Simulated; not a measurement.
**N_O in SnO2 (P4_2/mnm), charge −1**

Wanted: the geometry of N_O at charge −1 in SnO2 (P4_2/mnm), and the states that it brings. We take a cell of 72 host atoms with 1 O taken out and 1 N put in.

Calculated with an electronic-structure code; plane-wave PAW DFT, r2SCAN; relaxation and single points of a defect supercell at fixed charge in a uniform background.

### Step 1. The structure

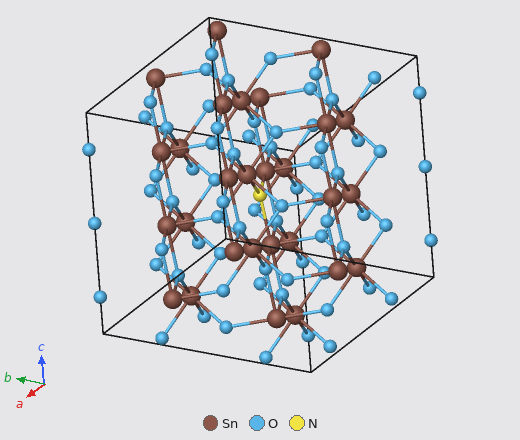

The cell as given, from a free direction (tin brown, oxygen blue, nitrogen yellow). Bonds to atoms that aren't drawn are left out. Some periodic images of atoms are drawn too.

The cell holds 72 atoms: 24 Sn, 47 O and 1 N. Its edges and angles: a = 9.516 Å, b = 9.516 Å, c = 9.602 Å, α = 90.0°, β = 90.0°, γ = 90.0°. It derives from SnO2 (space group P4_2/mnm). Nearest the centre at fractional (0.403, 0.597, 0.500): N28 at 0.00 Å, Sn25 at 2.06 Å, Sn62 at 2.07 Å, Sn68 at 2.07 Å, O45 at 2.61 Å, O65 at 2.92 Å, O71 at 2.92 Å, O30 at 2.92 Å. The cell carries charge −1.

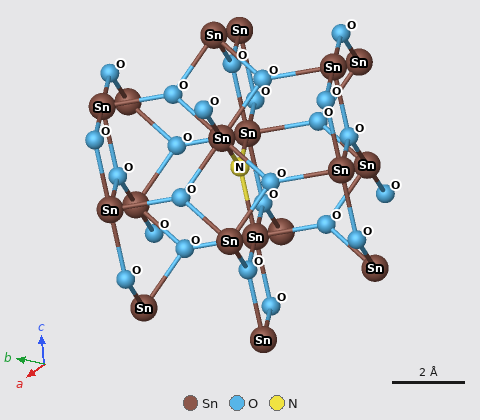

The atoms within 5 Å of the centre.

Known beforehand: the electronic dielectric constant, (4.60, 4.60, 4.91), and the static one, (13.48, 13.48, 10.42), from a response run on this crystal (DFPT, PBEsol) at that run's own cell.

The cell's shortest repeat is 9.5 Å.

### Step 2. Geometry, r2SCAN

Each atom starts 0.05 Å or so off its site in a random direction: a symmetric start keeps its symmetry, and would miss off-centre moves and Jahn–Teller distortions. Forces are taken at one point at (¼, ¼, ¼). The cell holds 1 electron more than the neutral one, with a uniform background that keeps it neutral on the whole.

Input file qm1.relax/input.yaml:

```yaml
crystal:
  lattice:
    - [9.51550307, 0.0, 0.0]
    - [0.0, 9.51550307, 0.0]
    - [0.0, 0.0, 9.60204439]
  atoms:
    - { symbol: Sn, position: [0.25, 0.25, 0.16666667] }
    - { symbol: Sn, position: [0.0, 0.0, 0.0] }
    - { symbol: O, position: [0.09702862, 0.40297138, 0.16666667] }
    - { symbol: O, position: [0.40297138, 0.09702862, 0.16666667] }
    - { symbol: O, position: [0.15297138, 0.15297138, 0.0] }
    - { symbol: O, position: [0.34702862, 0.34702862, 0.0] }
    - { symbol: Sn, position: [0.25, 0.25, 0.5] }
    - { symbol: Sn, position: [0.0, 0.0, 0.33333333] }
    - { symbol: O, position: [0.09702862, 0.40297138, 0.5] }
    - { symbol: O, position: [0.40297138, 0.09702862, 0.5] }
    - { symbol: O, position: [0.15297138, 0.15297138, 0.33333333] }
    - { symbol: O, position: [0.34702862, 0.34702862, 0.33333333] }
    - { symbol: Sn, position: [0.25, 0.25, 0.83333333] }
    - { symbol: Sn, position: [0.0, 0.0, 0.66666667] }
    - { symbol: O, position: [0.09702862, 0.40297138, 0.83333333] }
    - { symbol: O, position: [0.40297138, 0.09702862, 0.83333333] }
    - { symbol: O, position: [0.15297138, 0.15297138, 0.66666667] }
    - { symbol: O, position: [0.34702862, 0.34702862, 0.66666667] }
    - { symbol: Sn, position: [0.25, 0.75, 0.16666667] }
    - { symbol: Sn, position: [0.0, 0.5, 0.0] }
    - { symbol: O, position: [0.09702862, 0.90297138, 0.16666667] }
    - { symbol: O, position: [0.40297138, 0.59702862, 0.16666667] }
    - { symbol: O, position: [0.15297138, 0.65297138, 0.0] }
    - { symbol: O, position: [0.34702862, 0.84702862, 0.0] }
    - { symbol: Sn, position: [0.25, 0.75, 0.5] }
    - { symbol: Sn, position: [0.0, 0.5, 0.33333333] }
    - { symbol: O, position: [0.09702862, 0.90297138, 0.5] }
    - { symbol: "N", position: [0.40297138, 0.59702862, 0.5] }
    - { symbol: O, position: [0.15297138, 0.65297138, 0.33333333] }
    - { symbol: O, position: [0.34702862, 0.84702862, 0.33333333] }
    - { symbol: Sn, position: [0.25, 0.75, 0.83333333] }
    - { symbol: Sn, position: [0.0, 0.5, 0.66666667] }
    - { symbol: O, position: [0.09702862, 0.90297138, 0.83333333] }
    - { symbol: O, position: [0.40297138, 0.59702862, 0.83333333] }
    - { symbol: O, position: [0.15297138, 0.65297138, 0.66666667] }
    - { symbol: O, position: [0.34702862, 0.84702862, 0.66666667] }
    - { symbol: Sn, position: [0.75, 0.25, 0.16666667] }
    - { symbol: Sn, position: [0.5, 0.0, 0.0] }
    - { symbol: O, position: [0.59702862, 0.40297138, 0.16666667] }
    - { symbol: O, position: [0.90297138, 0.09702862, 0.16666667] }
    - { symbol: O, position: [0.65297138, 0.15297138, 0.0] }
    - { symbol: O, position: [0.84702862, 0.34702862, 0.0] }
    - { symbol: Sn, position: [0.75, 0.25, 0.5] }
    - { symbol: Sn, position: [0.5, 0.0, 0.33333333] }
    - { symbol: O, position: [0.59702862, 0.40297138, 0.5] }
    - { symbol: O, position: [0.90297138, 0.09702862, 0.5] }
    - { symbol: O, position: [0.65297138, 0.15297138, 0.33333333] }
    - { symbol: O, position: [0.84702862, 0.34702862, 0.33333333] }
    - { symbol: Sn, position: [0.75, 0.25, 0.83333333] }
    - { symbol: Sn, position: [0.5, 0.0, 0.66666667] }
    - { symbol: O, position: [0.59702862, 0.40297138, 0.83333333] }
    - { symbol: O, position: [0.90297138, 0.09702862, 0.83333333] }
    - { symbol: O, position: [0.65297138, 0.15297138, 0.66666667] }
    - { symbol: O, position: [0.84702862, 0.34702862, 0.66666667] }
    - { symbol: Sn, position: [0.75, 0.75, 0.16666667] }
    - { symbol: Sn, position: [0.5, 0.5, 0.0] }
    - { symbol: O, position: [0.59702862, 0.90297138, 0.16666667] }
    - { symbol: O, position: [0.90297138, 0.59702862, 0.16666667] }
    - { symbol: O, position: [0.65297138, 0.65297138, 0.0] }
    - { symbol: O, position: [0.84702862, 0.84702862, 0.0] }
    - { symbol: Sn, position: [0.75, 0.75, 0.5] }
    - { symbol: Sn, position: [0.5, 0.5, 0.33333333] }
    - { symbol: O, position: [0.59702862, 0.90297138, 0.5] }
    - { symbol: O, position: [0.90297138, 0.59702862, 0.5] }
    - { symbol: O, position: [0.65297138, 0.65297138, 0.33333333] }
    - { symbol: O, position: [0.84702862, 0.84702862, 0.33333333] }
    - { symbol: Sn, position: [0.75, 0.75, 0.83333333] }
    - { symbol: Sn, position: [0.5, 0.5, 0.66666667] }
    - { symbol: O, position: [0.59702862, 0.90297138, 0.83333333] }
    - { symbol: O, position: [0.90297138, 0.59702862, 0.83333333] }
    - { symbol: O, position: [0.65297138, 0.65297138, 0.66666667] }
    - { symbol: O, position: [0.84702862, 0.84702862, 0.66666667] }
  host:
    repeats: [2, 2, 3]
    atoms:
      - { symbol: Sn, position: [0.5, 0.5, 0.5] }
      - { symbol: Sn, position: [0.0, 0.0, 0.0] }
      - { symbol: O, position: [0.19405723, 0.80594277, 0.5] }
      - { symbol: O, position: [0.80594277, 0.19405723, 0.5] }
      - { symbol: O, position: [0.30594277, 0.30594277, 0.0] }
      - { symbol: O, position: [0.69405723, 0.69405723, 0.0] }
total_charge: -1
basis:
  ecutwfc: 500
  xc_grid: 2
hamiltonian:
  xc: r2scan
  pseudopotentials: { kind: paw, paw: { folder: soft_1 } }
kpoints:
  mp_grid: { grid: [1, 1, 1], shift: [0.25, 0.25, 0.25] }
scf:
  occupations: { method: fixed }
  max_iter: 100
output:
  forces: true
  charged_corrections:
    epsilon: [4.6, 4.6, 4.91]
    static_epsilon: [13.48, 13.48, 10.42]
    defect_position: [0.402971, 0.597029, 0.5]
relax:
  f_tol: 0.02
  max_steps: 80
  random_displacement: { amplitude: 0.05, seed: 7933 }
checkpoint:
  write: "../qm1.relax.run"
  compress: false
  write_wavefunctions: true
  write_every: 100000
```

Command:

```bash
$ dft run input.yaml --threads 4 --pin off --max-ram 15073MiB --backend cpu --events-out ev --progress --plain --runs-dir out
```

Numbers of over 12 decimals in the logs are rounded to 6 here.

Log:

```text
[... repeated set-up lines and file paths are left out, and long positions are rounded to six places ...]
Engine: dft, aarch64-unknown-linux-gnu
Pseudopotentials: kind: paw
Pseudopotential: Sn, paw, valence charge 14, recommended cutoff 500 eV (meta_gga), soft_1/Sn.paw
Pseudopotential: O, paw, valence charge 6, recommended cutoff 500 eV (meta_gga), soft_1/O.paw
Pseudopotential: N, paw, valence charge 5, recommended cutoff 500 eV (meta_gga), soft_1/N.paw
Functional definition: r2SCAN
  parameter k0 = 0.174
  parameter k1 = 0.065
  parameter a1 = 4.9479
  exchange = r2scan_x(k0 = k0, k1 = k1, a1 = a1)
  correlation = r2scan_c
Crystal: 72 atoms, lattice volume = 869.415 Å³
Basis set: ecut = 500 eV, 22119 PW (Γ), exchange–correlation on 144×144×144 points (8 copies of the dense FFT grid, shifted against one another)
Bands: 384, of which v1, the nominal top of the filled ones, is band 312 counted from 1 (311 counted from 0)
Symmetry: 1 space group operations
k-points: 1
Non-local potential: Sn, projectors of the file, l = 0: 2, l = 1: 2, l = 2: 2, l = 3: 1
Non-local potential: O, projectors of the file, l = 0: 2, l = 1: 2, l = 2: 1
Non-local potential: N, projectors of the file, l = 0: 2, l = 1: 2, l = 2: 1
PAW form: soft (Blöchl's): semilocal exchange-correlation on the pseudo side does not see the compensation charge
PAW frozen core: Sn, regenerated for the run's functional (the file was generated under x = pbe(κ = 0.804, μ = 0.219515), c = pbe(β = 0.066725))
PAW frozen core: O, regenerated for the run's functional (the file was generated under x = pbe(κ = 0.804, μ = 0.219515), c = pbe(β = 0.066725))
PAW frozen core: N, regenerated for the run's functional (the file was generated under x = pbe(κ = 0.804, μ = 0.219515), c = pbe(β = 0.066725))
PAW one-centre angular grid: Sn, 590 points (default); XC on 160 Gauss nodes
PAW one-centre angular grid: O, 302 points (default); XC on 160 Gauss nodes
PAW one-centre angular grid: N, 302 points (default); XC on 160 Gauss nodes
Initial density: superposition of atomic densities (chi_scale 0.1, normalization cell, long waves kept (reshape's long-wave potential 0.18 eV rms))
Initial wavefunctions: pseudopotential atomic-orbital guess
Functional: x = r2scan, c = r2scan; τ floored in thin density (d = 2e-4 eV/Å³)
SCF iter   1: F=—  HF=-172037.436613 eV  |F-HF|=—  |Δ(HF+E_count)|=         —  Δρ=8.39e-2  dr2=5.75e1  dr2_τ=6.70e0  ethr=3.10e-3  ⟨swp⟩=4.0  Hψ=1246  notcnv=0  defer=69
preconditioner: auto → Resta (q_TF=auto, 2.582 Å⁻¹)  ε∞=3.2  [insulator: Δε(μ)=3.095 eV  Ē_g=21.048 eV  n_scr=250 (ndim 8)  ℏωp=31.5 eV  f_vac=0.000  ε∞_Penn≈3.2]
SCF iter   2: F=—  HF=-172030.987058 eV  |F-HF|=—  |Δ(HF+E_count)|=    6.45e0  Δρ=4.06e-2  dr2=8.37e0  dr2_τ=1.02e0  ethr=3.10e-3  ⟨swp⟩=3.0  Hψ=611  notcnv=0  defer=68
SCF iter   3: F=—  HF=-172032.429645 eV  |F-HF|=—  |Δ(HF+E_count)|=    1.44e0  Δρ=1.49e-2  dr2=1.40e0  dr2_τ=1.43e-1  ethr=1.34e-3  ⟨swp⟩=2.0  Hψ=564  notcnv=0  defer=69
SCF iter   4: F=—  HF=-172032.633276 eV  |F-HF|=—  |Δ(HF+E_count)|=   2.04e-1  Δρ=4.18e-3  dr2=1.83e-1  dr2_τ=1.89e-2  ethr=2.24e-4  ⟨swp⟩=2.0  Hψ=563  notcnv=0  defer=70
SCF iter   5: F=—  HF=-172032.633981 eV  |F-HF|=—  |Δ(HF+E_count)|=   7.05e-4  Δρ=2.23e-3  dr2=4.49e-2  dr2_τ=5.30e-3  ethr=2.93e-5  ⟨swp⟩=2.0  Hψ=563  notcnv=0  defer=70
SCF iter   6: F=—  HF=-172032.630310 eV  |F-HF|=—  |Δ(HF+E_count)|=   3.67e-3  Δρ=6.94e-4  dr2=4.38e-3  dr2_τ=1.93e-4  ethr=7.19e-6  ⟨swp⟩=2.0  Hψ=463  notcnv=0  defer=70
SCF iter   7: F=—  HF=-172032.631750 eV  |F-HF|=—  |Δ(HF+E_count)|=   1.44e-3  Δρ=1.96e-4  dr2=3.05e-4  dr2_τ=2.63e-5  ethr=7.02e-7  ⟨swp⟩=2.0  Hψ=461  notcnv=0  defer=68
SCF iter   8: F=—  HF=-172032.631808 eV  |F-HF|=—  |Δ(HF+E_count)|=   5.75e-5  Δρ=8.42e-5  dr2=6.17e-5  dr2_τ=6.09e-6  ethr=4.88e-8  ⟨swp⟩=3.0  Hψ=512  notcnv=0  defer=68
SCF iter   9: F=-172032.631801 eV  HF=-172032.631801 eV  |F-HF|=8.34e-7  |Δ(HF+E_count)|=   6.36e-6  Δρ=1.89e-5  dr2=3.23e-6  dr2_τ=1.40e-7  ethr=1.60e-9  ⟨swp⟩=3.0  Hψ=1230  notcnv=0
SCF 1 converged in 9 iterations: F = -172032.631801 eV  dr2 = 3.23e-6
  greatest PAW one-centre occupation: 0.996 electrons in one spin orbital (limit 2), on the Sn atom at site 55 (counted from 0), in its partial waves of l = 2
relax step   1: F+E_penalty+E_count = -172032.63180056 eV  Δ(F+E_penalty+E_count) = +0.000e0 eV  max|allowed force component| = 2.399e0 eV/Å  Δτ_max = 0.0000 Å  (9 SCF iters, dr2 threshold 1.00e-5 eV, accepted)
[... the SCF cycles and remarks between the steps are left out from here to the last step ...]
relax step   2: F+E_penalty+E_count = -172034.34877159 eV  Δ(F+E_penalty+E_count) = -1.717e0 eV  max|allowed force component| = 6.969e-1 eV/Å  Δτ_max = 0.0984 Å  (7 SCF iters, dr2 threshold 1.00e-4 eV, accepted)
relax step   3: F+E_penalty+E_count = -172034.63858304 eV  Δ(F+E_penalty+E_count) = -2.898e-1 eV  max|allowed force component| = 5.327e-2 eV/Å  Δτ_max = 0.0592 Å  (6 SCF iters, dr2 threshold 3.04e-5 eV, accepted)
SCF iter   1: F=—  HF=-172034.638008 eV  |F-HF|=—  |Δ(HF+E_count)|=         —  Δρ=6.56e-4  dr2=1.54e-3  dr2_τ=2.57e-2  ethr=4.09e-6  ⟨swp⟩=5.0  Hψ=739  notcnv=0  defer=70
SCF iter   2: F=—  HF=-172034.639845 eV  |F-HF|=—  |Δ(HF+E_count)|=   1.84e-3  Δρ=3.32e-4  dr2=4.50e-4  dr2_τ=3.12e-5  ethr=2.46e-7  ⟨swp⟩=2.0  Hψ=729  notcnv=0  defer=70
SCF iter   3: F=—  HF=-172034.639839 eV  |F-HF|=—  |Δ(HF+E_count)|=   6.10e-6  Δρ=9.61e-5  dr2=5.33e-5  dr2_τ=9.93e-6  ethr=7.21e-8  ⟨swp⟩=2.0  Hψ=600  notcnv=0  defer=68
SCF iter   4: F=—  HF=-172034.640967 eV  |F-HF|=—  |Δ(HF+E_count)|=   1.13e-3  Δρ=4.24e-5  dr2=1.06e-5  dr2_τ=1.64e-6  ethr=8.54e-9  ⟨swp⟩=2.0  Hψ=503  notcnv=0  defer=68
SCF iter   5: F=—  HF=-172034.640968 eV  |F-HF|=—  |Δ(HF+E_count)|=   9.43e-7  Δρ=1.22e-5  dr2=9.43e-7  dr2_τ=1.07e-7  ethr=1.70e-9  ⟨swp⟩=2.0  Hψ=496  notcnv=0  defer=68
SCF iter   6: F=—  HF=-172034.640969 eV  |F-HF|=—  |Δ(HF+E_count)|=   4.95e-7  Δρ=4.69e-6  dr2=1.40e-7  dr2_τ=1.52e-8  ethr=1.51e-10  ⟨swp⟩=2.0  Hψ=568  notcnv=0  defer=68
SCF iter   7: F=-172034.640969 eV  HF=-172034.640969 eV  |F-HF|=4.86e-9  |Δ(HF+E_count)|=   3.89e-8  Δρ=2.16e-6  dr2=2.90e-8  dr2_τ=3.46e-9  ethr=1.60e-11  ⟨swp⟩=4.0  Hψ=1156  notcnv=0
SCF 4 converged in 7 iterations: F = -172034.640969 eV  dr2 = 2.90e-8
relax step   4: F+E_penalty+E_count = -172034.64096866 eV  Δ(F+E_penalty+E_count) = -2.386e-3 eV  max|allowed force component| = 9.364e-3 eV/Å  Δτ_max = 0.0083 Å  (7 SCF iters, accepted)
NSCF: frozen V_eff on 1 k-points
the band table was solved once a step of the walk had ended and its energy, with any forces and stress, was formed, with the checks that follow a solve (1680 applications of the Hamiltonian). They found nothing against the state; [...]
iter 1 solved again at ethr=4.71e-12 eV; its pass at ethr=3.10e-3 eV (dr2=2.94e-8 eV) is discarded
SCF iter   1: F=—  HF=-172034.640969 eV  |F-HF|=—  |Δ(HF+E_count)|=         —  Δρ=2.15e-6  dr2=2.90e-8  dr2_τ=3.45e-9  ethr=4.71e-12  ⟨swp⟩=1.0  Hψ=1067  notcnv=0
SCF iter   2: F=-172034.640969 eV  HF=-172034.640969 eV  |F-HF|=2.59e-9  |Δ(HF+E_count)|=   2.94e-9  Δρ=9.29e-7  dr2=5.54e-9  dr2_τ=7.22e-10  ethr=4.65e-12  ⟨swp⟩=4.0  Hψ=861  notcnv=0
SCF 5 converged in 2 iterations: F = -172034.640969 eV  dr2 = 5.54e-9
NSCF: frozen V_eff on 1 k-points
the band table was solved once a step of the walk had ended and its energy, with any forces and stress, was formed, with the checks that follow a solve (1220 applications of the Hamiltonian). They found nothing against the state; [...]
SCF converged after 2 iterations
Free energy (F): -172034.640969 eV
Harris-Foulkes:  -172034.640969 eV  (|F-HF|=2.59e-9)
Internal energy: -172034.640969 eV  (E = F + TS)
E sigma→0 (E₀):  -172034.640969 eV
Fermi energy:    10.124901 eV
--- Per-component energies (eV) ---
  E_band       = -1908.575281
  E_kinetic    = 12232.678133
  E_local      = -38123.156735  (includes V_loc(G=0)·N_el)
  E_nonlocal   = 5961.641428
  E_hartree    = 17410.565100
  E_xc         = -6153.164739
  E_vxc        = -6906.461784  (∫ρ·V_xc dr)
  E_paw        = -113488.781337  (= ΣΔE_a)
  E_vpaw       = -10326.793826  (= ΣTr[D̂ρ^β])
  E_aug_tail   = 0.014517  (compensation charges beyond the density's cutoff)
  E_vtau       = 432.373133  (kinetic-family band-sum trace: ∫τ·v_τ [+ j·A + Jᵃ·Aᵃ] dr)
  E_ewald      = -49890.554248
  E_core_change = 16.116911  (= ΣΔE_core)
  E_smearing   = -0.000000  (= −TS)
  E_closure    = -0.000000  (closes the sum)
  E_deformation_potential = -17.670896  (in the stress; not in F)
  Σ components = -172034.640969   (vs F -172034.640969, Δ=0.00e0)
--- Forces (eV/Å), atoms counted from 1 ---
  atom   1  Sn     0.00037811     0.00157664     0.00260162
  atom   2  Sn    -0.00249990     0.00012604    -0.00191182
  [... 22 atoms left out ...]
  atom  25  Sn    -0.00165026    -0.00630320     0.00362438
  [... 2 atoms left out ...]
  atom  28  N      0.00292367     0.00105831    -0.00381521
  atom  29  O      0.00827879    -0.00059641    -0.00368796
  [... 5 atoms left out ...]
  atom  35  O      0.00165888     0.00604806     0.00131906
  atom  36  O      0.00133112     0.00131296     0.00028193
  [... 8 atoms left out ...]
  atom  45  O     -0.00051275     0.00328079     0.00434563
  [... 16 atoms left out ...]
  atom  62  Sn     0.00337667     0.00349300    -0.00938959
  [... 2 atoms left out ...]
  atom  65  O      0.00085228    -0.00186345    -0.00188203
  [... 2 atoms left out ...]
  atom  68  Sn     0.00257261     0.00631260     0.00220086
  [... 2 atoms left out ...]
  atom  71  O     -0.00247799    -0.00134426     0.00173573
  [... 1 atom left out ...]
  max |Σ_I F_I| component: 7.88e-4 eV/Å
--- Charged-cell corrections in eV (Makov–Payne, q = -1.000 e, ε = [13.480, 13.480, 10.420]) ---
  F (periodic)     = -172034.640969  (uncorrected; the corrections below are reported, never added to it)
  E_corr1          = +0.171879  (monopole, q²α_M/2ε̄L, of the cell on which ε is isotropic)
  F Makov-Payne    = -172034.469089  (F + E_corr1; no measured alignment; for a localised charge, not one spread in a band: unchecked)
  no potential alignment in this run, which stands beside a crystal: run the host's input off dft write-host-input, and read the two finished runs by dft place-levels (neither reads a slab, a wire or a sheet, whose cell leaves a vacuum)
--- Band table (eV) ---
  k-point 0: bands = ["-12.7511", "-12.7421", "-12.6615", "-12.6557", [... 376 left out ...] "20.8846", "20.9047", "20.9741", "21.0498"]
--- Relaxed structure (4 steps of the walk, 4 accepted, 0 SCFs on fresh bases) ---
  F+E_penalty+E_count = -172034.64096866 eV   max|allowed force component| = 9.364e-3 eV/Å
  atoms:
    - { symbol: Sn, position: [0.249812, 0.248589, 0.166619] }
    - { symbol: Sn, position: [-0.002025, 0.001205, 1.2240133089823983e-5] }
    [... 22 atoms left out ...]
    - { symbol: Sn, position: [0.253334, 0.745885, 0.499976] }
    [... 2 atoms left out ...]
    - { symbol: N, position: [0.402031, 0.596896, 0.500038] }
    - { symbol: O, position: [0.147100, 0.656221, 0.330174] }
    [... 5 atoms left out ...]
    - { symbol: O, position: [0.147133, 0.656182, 0.669896] }
    - { symbol: O, position: [0.343112, 0.851877, 0.669861] }
    [... 8 atoms left out ...]
    - { symbol: O, position: [0.600311, 0.398872, 0.499971] }
    [... 16 atoms left out ...]
    - { symbol: Sn, position: [0.496286, 0.502981, 0.336702] }
    [... 2 atoms left out ...]
    - { symbol: O, position: [0.657457, 0.651504, 0.331172] }
    [... 2 atoms left out ...]
    - { symbol: Sn, position: [0.496177, 0.502827, 0.663344] }
    [... 2 atoms left out ...]
    - { symbol: O, position: [0.657314, 0.651523, 0.668803] }
    [... 1 atom left out ...]
```

Wall time 2.5 min (4 threads of Arm Neoverse V1, shared host); peak memory 2.7 GiB.

Relaxation path:

```csv
step,energy less that of the first step (eV),largest force component (eV/Å)
1,0.0000,2.3991
2,-1.7170,0.6969
3,-2.0068,0.0533
4,-2.0092,0.0094
```

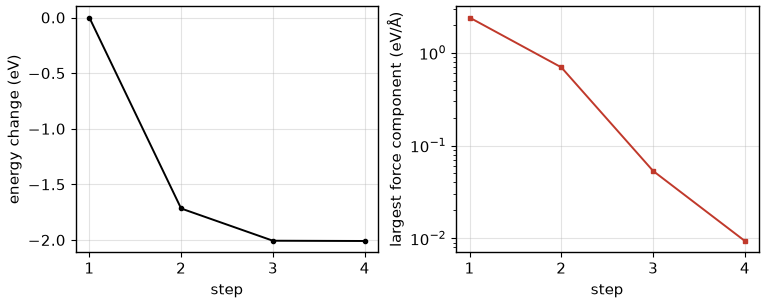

Energy and largest force along the relaxation.

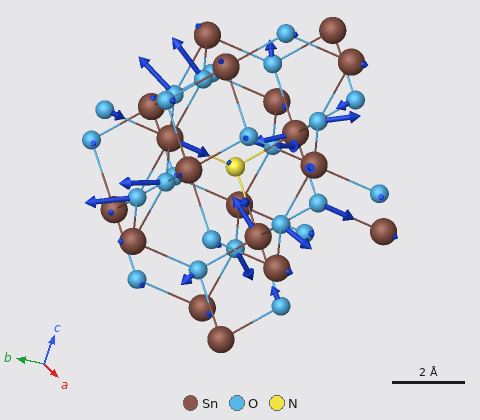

Displacements in the relaxation from the typed sites near the centre, exaggerated, the mean shift taken out; the longest in the cell stands for 0.07 Å.

The atoms that moved most (Å, from the sites as typed, ahead of the random displacement, the mean shift of all atoms taken out):

```csv
atom,dx,dy,dz,length
O29,-0.052,0.034,-0.030,0.069
O35,-0.051,0.034,0.031,0.069
O30,-0.034,0.051,-0.031,0.069
O36,-0.033,0.050,0.031,0.067
Sn62,-0.031,0.032,0.032,0.055
Sn68,-0.032,0.030,-0.032,0.055
O18,0.012,-0.048,0.021,0.054
O12,0.012,-0.047,-0.021,0.053
```

The largest force component ends at 0.0094 eV/Å, within the tolerance of 0.02 eV/Å. The energy fell by 2.01 eV, counted from the randomly displaced start.

Neighbours of N28 at the end:

```csv
atom,distance (Å)
Sn25,2.003
Sn68,2.016
Sn62,2.016
O45,2.667
O12,2.965
O18,2.966
O71,2.966
O65,2.968
O36,2.977
O35,2.977
O29,2.977
O30,2.978
```

[end of part 1 of 2]

[Logs are printed without paths, hosts, clocks, repeated set-up lines and the standing remarks that a program may print on its own settings, such as how far it seeks lower states.]

[Hosts, paths, dates, database ids (printed as entryN), source tags and the programs' standing remarks are cut or masked in the printed files.]

[A defect's name tells the site on which it was built; relaxed atoms can leave that site.]

[For some hosts the program warned that the k-mesh of the response run may be too coarse for force constants and the static dielectric constant; such warnings are not shown here.]
